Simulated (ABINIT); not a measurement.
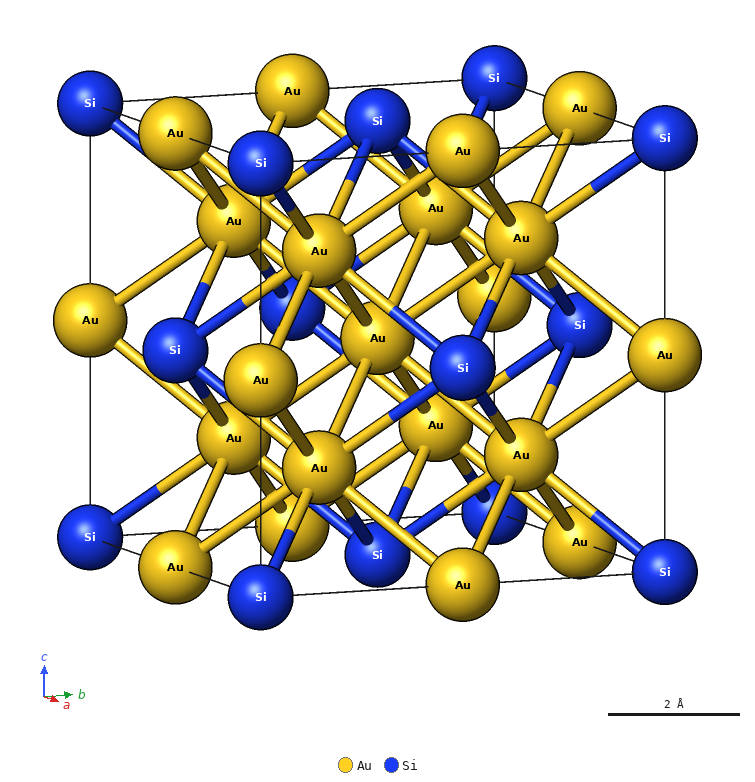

Figure 1. The input geometry (ball-and-stick view of the cell 4 times as large as that of the calculation, set on its symmetry axes, seen slightly off an axis). An atom can appear more than once, as a periodic image.

Run report: Au3Si, positron calculation (part 1 of 2)

Au3Si (Fm-3m, 4 atoms in the cell), computed with Kohn-Sham DFT of a periodic cell, PW91, JTH PAW PBE v2.0, no spin polarisation (ABINIT 10.8.3).

The structure derives from a Materials Project entry. The geometry was changed: volume scaled by 1.08.

What the program printed:
```
.Version 10.8.3 of ABINIT
 DATASET    1 : space group Fm -3 m (#225); Bravais cF (face-center cubic)
================================================================================
 Values of the parameters that define the memory need for DATASET  1.
     intxc =       0    ionmov =       0      iscf =      17    lmnmax =      18
     lnmax =       6     mgfft =      40  mpssoang =       3    mqgrid =    3001
     natom =       4  nloc_mem =       2    nspden =       1   nspinor =       1
    nsppol =       1      nsym =      48    n1xccc =       1    ntypat =       2
    occopt =       6   xclevel =       2
       mpw =        2223          nfft =       64000          nkpt =          10
 PAW method is used; the additional fine FFT grid is defined by:
   mgfftf=        54    nfftf =    157464
================================================================================
================================================================================

 DATASET    2 : space group Fm -3 m (#225); Bravais cF (face-center cubic)
================================================================================
 Values of the parameters that define the memory need for DATASET  2.
     intxc =       0    ionmov =       0      iscf =      17    lmnmax =      18
     lnmax =       6     mgfft =      40  mpssoang =       3    mqgrid =    3001
     natom =       4  nloc_mem =       2    nspden =       1   nspinor =       1
    nsppol =       1      nsym =      48    n1xccc =       1    ntypat =       2
    occopt =       2   xclevel =       2
       mpw =        1115          nfft =       64000          nkpt =           1
 PAW method is used; the additional fine FFT grid is defined by:
   mgfftf=        54    nfftf =    157464
================================================================================
================================================================================

--------------------------------------------------------------------------------
------------- Echo of variables that govern the present computation ------------
--------------------------------------------------------------------------------
 -outvars: echo values of preprocessed input variables --------
            acell      9.0092267667E+00  9.0092267667E+00  9.0092267667E+00 Bohr
              amu      1.96966540E+02  2.80855000E+01
          chkprim           0
      chksymtnons           0
             ecut      2.00000000E+01 Hartree
           getden1          0
           getden2          1
              ixc     -109134
      ixcpositron1          1
      ixcpositron2         11
           jdtset        1    2
           kptopt1          1
           kptopt2          0
         kptrlatt        5    0    0      0    5    0      0    0    5
          kptrlen1     4.50461338E+01
          kptrlen2     3.00000000E+01
            natom           4
            nband1         23
            nband2          1
           ndtset           2
            ngfft          40      40      40
          ngfftdg          54      54      54
             nkpt1         10
             nkpt2          1
            nline1          4
            nline2         10
           nnsclo           2
            nstep          80
             nsym          48
           ntypat           2
           occopt1          6
           occopt2          2
        optforces1          2
        optforces2          0
        optstress1          1
        optstress2          0
        pawecutdg      4.00000000E+01 Hartree
         positron1          0
         positron2          1
           prtden1          1
           prtden2          0
        prtebands           0
           prteig           0
            prtwf           0
            rprim      0.0000000000E+00  7.0710678120E-01  7.0710678120E-01
                       7.0710678120E-01  0.0000000000E+00  7.0710678120E-01
                       7.0710678120E-01  7.0710678120E-01  0.0000000000E+00
           shiftk1     0.00000000E+00  0.00000000E+00  0.00000000E+00
           shiftk2     5.00000000E-01  5.00000000E-01  5.00000000E-01
          spgroup         225
           toldfe1     0.00000000E+00 Hartree
           toldfe2     1.00000000E-07 Hartree
           tolsym      1.00000000E-06
           tolvrs1     1.00000000E-10
           tolvrs2     0.00000000E+00
           tsmear1     7.34986000E-03 Hartree
           tsmear2     1.00000000E-02 Hartree
            typat      1  1  1  2
           useylm           1
           xangst      3.3711156621E+00  3.3711156621E+00  3.3711156621E+00
                       5.0566734931E+00  5.0566734931E+00  5.0566734931E+00
                       1.6855578310E+00  1.6855578310E+00  1.6855578310E+00
                       0.0000000000E+00  0.0000000000E+00  0.0000000000E+00
            xcart      6.3704853401E+00  6.3704853401E+00  6.3704853401E+00
                       9.5557280102E+00  9.5557280102E+00  9.5557280102E+00
                       3.1852426701E+00  3.1852426701E+00  3.1852426701E+00
                       0.0000000000E+00  0.0000000000E+00  0.0000000000E+00
             xred      5.0000000000E-01  5.0000000000E-01  5.0000000000E-01
                       7.5000000000E-01  7.5000000000E-01  7.5000000000E-01
                       2.5000000000E-01  2.5000000000E-01  2.5000000000E-01
                       0.0000000000E+00  0.0000000000E+00  0.0000000000E+00
            znucl       79.00000   14.00000

================================================================================

 chkinp: Checking input parameters for consistency, jdtset=   1.

 chkinp: Checking input parameters for consistency, jdtset=   2.

================================================================================
== DATASET  1 ==================================================================

--- !DatasetInfo
iteration_state: {dtset: 1, }
dimensions: {natom: 4, nkpt: 10, mband: 23, nsppol: 1, nspinor: 1, nspden: 1, mpw: 2223, }
cutoff_energies: {ecut:  20.0, pawecutdg:  40.0, }
electrons: {nelect:   3.70000000E+01, charge:   0.00000000E+00, occopt:   6.00000000E+00, tsmear:   7.34986000E-03, }
meta: {optdriver: 0, ionmov: 0, optcell: 0, iscf: 17, paral_kgb: 0, }
...

 Real(R)+Recip(G) space primitive vectors, cartesian coordinates (Bohr,Bohr^-1):
 R(1)=  0.0000000  6.3704853  6.3704853  G(1)= -0.0784870  0.0784870  0.0784870
 R(2)=  6.3704853  0.0000000  6.3704853  G(2)=  0.0784870 -0.0784870  0.0784870
 R(3)=  6.3704853  6.3704853  0.0000000  G(3)=  0.0784870  0.0784870 -0.0784870
 Unit cell volume ucvol=  5.1706788E+02 bohr^3
 Angles (23,13,12)=  6.00000000E+01  6.00000000E+01  6.00000000E+01 degrees

 Coarse grid specifications (used for wave-functions):

 getcut: wavevector=  0.0000  0.0000  0.0000  ngfft=  40  40  40
         ecut(hartree)=     20.000   => boxcut(ratio)=   2.20543

 getcut : COMMENT -
  Note that boxcut > 2.2 ; recall that boxcut=Gcut(box)/Gcut(sphere) = 2
  is sufficient for exact treatment of convolution.
  Such a large boxcut is a waste : you could raise ecut
  e.g. ecut=   24.319504 Hartrees makes boxcut=2

 Fine grid specifications (used for densities):

 getcut: wavevector=  0.0000  0.0000  0.0000  ngfft=  54  54  54
         ecut(hartree)=     40.000   => boxcut(ratio)=   2.10601

--- Pseudopotential description ------------------------------------------------
- pspini: atom type   1  psp file is ./Au.GGA_PBE-JTH.xml
 Pseudopotential format is: paw10
 basis_size (lnmax)=  6 (lmn_size= 18), orbitals=   0   0   1   1   2   2
 Spheres core radius: rc_sph= 2.50869560
 Shapefunction is SIN type: shapef(r)=[sin(pi*r/rshp)/(pi*r/rshp)]**2
 Radius for shape functions =  2.26305713
 Compensation charge density is not taken into account in XC energy/potential

- pspini: atom type   2  psp file is ./Si.GGA_PBE-JTH.xml
 Pseudopotential format is: paw10
 basis_size (lnmax)=  4 (lmn_size=  8), orbitals=   0   0   1   1
 Spheres core radius: rc_sph= 1.90944987
 Shapefunction is BESSEL type: shapef(r,l)=aa(1,l)*jl(q(1,l)*r)+aa(2,l)*jl(q(2,l)*r)
 Radius for shape functions =  1.60149249
 Compensation charge density is not taken into account in XC energy/potential

   4.08242117E+03                                ecore*ucvol(ha*bohr**3)
--------------------------------------------------------------------------------

================================================================================

--- !BeginCycle
iteration_state: {dtset: 1, }
solver: {iscf: 17, nstep: 80, nline: 4, wfoptalg: 10, }
tolerances: {tolvrs: 1.00E-10, }
...

     iter   Etot(hartree)      deltaE(h)  residm     nres2
 ETOT  1  -106.33902213540    -1.063E+02 5.419E-02 3.951E+01
 ETOT  2  -106.75901914179    -4.200E-01 1.544E-02 4.929E+01
 ETOT  3  -106.57796652462     1.811E-01 1.243E-03 5.890E+00
 ETOT  4  -106.55844043784     1.953E-02 5.131E-04 2.563E-01
 ETOT  5  -106.55823475806     2.057E-04 2.235E-04 1.655E-01
 ETOT  6  -106.55790256539     3.322E-04 6.937E-05 3.112E-02
 ETOT  7  -106.55784541568     5.715E-05 3.258E-05 3.551E-03
 ETOT  8  -106.55785199018    -6.574E-06 1.559E-05 1.914E-03
 ETOT  9  -106.55784528876     6.701E-06 7.388E-06 2.369E-05
 ETOT 10  -106.55784542451    -1.358E-07 3.528E-06 1.499E-06
 ETOT 11  -106.55784545673    -3.222E-08 1.690E-06 3.759E-08
 ETOT 12  -106.55784546266    -5.928E-09 8.098E-07 1.516E-08
 ETOT 13  -106.55784546363    -9.693E-10 3.890E-07 3.628E-09
 ETOT 14  -106.55784546372    -9.490E-11 1.873E-07 6.725E-10
 ETOT 15  -106.55784546377    -4.891E-11 9.041E-08 2.763E-10
 ETOT 16  -106.55784546376     1.003E-11 4.701E-08 6.055E-12

 At SCF step   16       nres2   =  6.05E-12 < tolvrs=  1.00E-10 =>converged.

 Cartesian components of stress tensor (hartree/bohr^3)
  sigma(1 1)=  2.64878650E-04  sigma(3 2)=  0.00000000E+00
  sigma(2 2)=  2.64878650E-04  sigma(3 1)=  0.00000000E+00
  sigma(3 3)=  2.64878650E-04  sigma(2 1)=  0.00000000E+00

--- !ResultsGS
iteration_state: {dtset: 1, }
comment   : Summary of ground state results
lattice_vectors:
- [  0.0000000,   6.3704853,   6.3704853, ]
- [  6.3704853,   0.0000000,   6.3704853, ]
- [  6.3704853,   6.3704853,   0.0000000, ]
lattice_lengths: [   9.00923,    9.00923,    9.00923, ]
lattice_angles: [ 60.000,  60.000,  60.000, ] # degrees, (23, 13, 12)
lattice_volume:   5.1706788E+02
convergence: {deltae:  1.003E-11, res2:  6.055E-12, residm:  4.701E-08, diffor: null, }
etotal    :  -1.06557845E+02
entropy   :   0.00000000E+00
fermie    :   2.43937328E-01
cartesian_stress_tensor: # hartree/bohr^3
- [  2.64878650E-04,   0.00000000E+00,   0.00000000E+00, ]
- [  0.00000000E+00,   2.64878650E-04,   0.00000000E+00, ]
- [  0.00000000E+00,   0.00000000E+00,   2.64878650E-04, ]
pressure_GPa:  -7.7930E+00
xred      :
- [  5.0000E-01,   5.0000E-01,   5.0000E-01, Au]
- [  7.5000E-01,   7.5000E-01,   7.5000E-01, Au]
- [  2.5000E-01,   2.5000E-01,   2.5000E-01, Au]
- [  0.0000E+00,   0.0000E+00,   0.0000E+00, Si]
cartesian_forces: # hartree/bohr
- [ -1.03192151E-32,  -5.15960757E-32,   1.13511367E-31, ]
- [  3.09576454E-32,   1.54788227E-31,  -3.40534100E-31, ]
- [ -1.03192151E-32,  -5.15960757E-32,   1.13511367E-31, ]
- [ -1.03192151E-32,  -5.15960757E-32,   1.13511367E-31, ]
force_length_stats: {min:   1.25113834E-31, max:   3.75341503E-31, mean:   1.87670752E-31, }
...

 Integrated electronic density in atomic spheres:
 ------------------------------------------------
 Atom  Sphere_radius  Integrated_density
    1        2.50870          9.41212447
    2        2.50870          9.39518477
    3        2.50870          9.39518477
    4        1.90945          1.33119932

================================================================================

 ----iterations are completed or convergence reached----

 Mean square residual over all n,k,spin=   54.269E-11; max=  47.012E-09
 reduced coordinates (array xred) for    4 atoms
       0.500000000000      0.500000000000      0.500000000000
       0.750000000000      0.750000000000      0.750000000000
       0.250000000000      0.250000000000      0.250000000000
       0.000000000000      0.000000000000      0.000000000000
 rms dE/dt=  9.9553E-31; max dE/dt=  2.6295E-30; dE/dt below (all hartree)
    1       0.000000000000      0.000000000000      0.000000000000
    2       0.000000000000      0.000000000000     -0.000000000000
    3       0.000000000000      0.000000000000      0.000000000000
    4       0.000000000000      0.000000000000      0.000000000000

 cartesian coordinates (angstrom) at end:
    1      3.37111566208668     3.37111566208668     3.37111566208668
    2      5.05667349313003     5.05667349313003     5.05667349313003
    3      1.68555783104334     1.68555783104334     1.68555783104334
    4      0.00000000000000     0.00000000000000     0.00000000000000

 cartesian forces (hartree/bohr) at end:
    1     -0.00000000000000    -0.00000000000000     0.00000000000000
    2      0.00000000000000     0.00000000000000    -0.00000000000000
    3     -0.00000000000000    -0.00000000000000     0.00000000000000
    4     -0.00000000000000    -0.00000000000000     0.00000000000000
 frms,max,avg= 1.2511383E-31 3.4053410E-31   0.000E+00  0.000E+00  0.000E+00 h/b
```

Time and hardware: the ABINIT run behind this (4 atoms in its input) took 27 s of wall time on one thread of AMD EPYC 9R45 (Zen 5). Launch command: `abinit run.abi > log 2>&1`. The host was shared with other jobs.
